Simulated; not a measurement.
# WN₂: zone-centre modes as displacements

WN₂ (space group P6̄m2, No. 187). The arrows show how the atoms move in one of the vibrations at the zone centre; half a period later all arrows turn round. Modes computed with LDA by linear response (a plane-wave cutoff of 980 eV and 9 × 9 × 6 k-points).

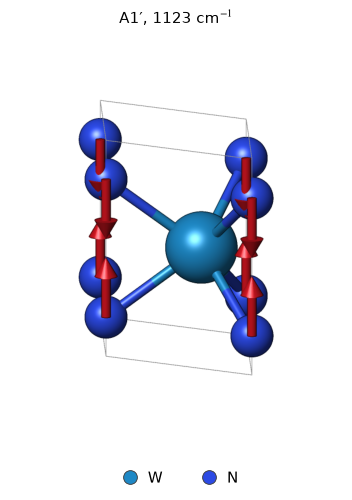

The A1′ mode at 1123 cm⁻¹: the W atom stays at rest and the N atoms move. It absorbs no infrared light.

Whether WN₂ takes this structure at room conditions isn't tested here.

Measured cost: 44 s on 4 threads of Arm Neoverse V2, shared host (DFPT phonons, LDA, WN2, 3 atoms, k-mesh 9×9×6, cutoff 979.6 eV).
